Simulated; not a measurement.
# Heat capacity of CaO from its phonons

Lime (CaO, space group Fm3̄m, No. 225), a = 4.707 Å. The phonons behind the curve were computed with LDA from displaced atoms in supercells that cover a 6 × 6 × 6 mesh of wavevectors (a plane-wave cutoff of 420 eV and 6 × 6 × 6 k-points for the unit cell), at the computed lattice constants.

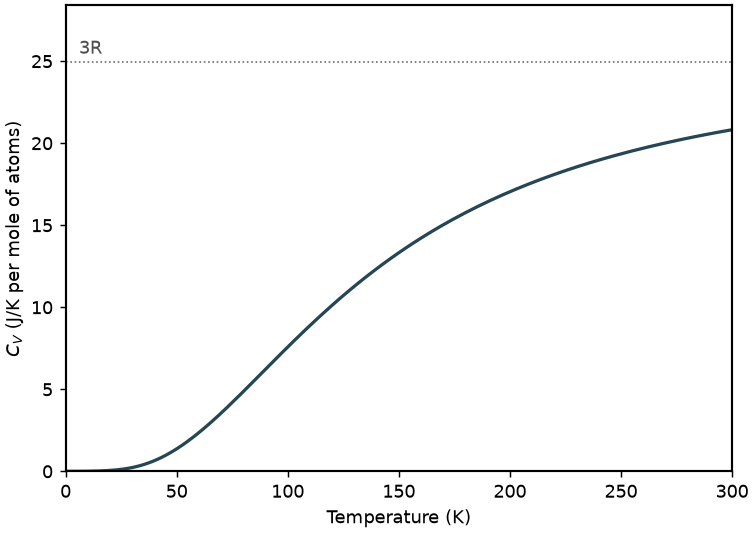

At 300 K the heat capacity is 20.8 J/K per mole of atoms, 83 % of the classical 3R = 24.9. Half of 3R is reached at 141 K. The highest phonon frequency is 570 cm⁻¹, which corresponds to 820 K: far below that temperature the stiffest modes are hardly excited. The calculation is harmonic and at constant volume, so a measured heat capacity at constant pressure lies somewhat higher at high temperature.

Measured cost: 10 min on 8 threads of Arm Neoverse V1, shared host (finite-displacement phonons and thermal conductivity, LDA, CaO, 2 atoms in the unit cell, k-mesh 6×6×6, cutoff 420 eV, q-mesh 6×6×6, third-order supercell 3×3×3, dense mesh 23×23×23).
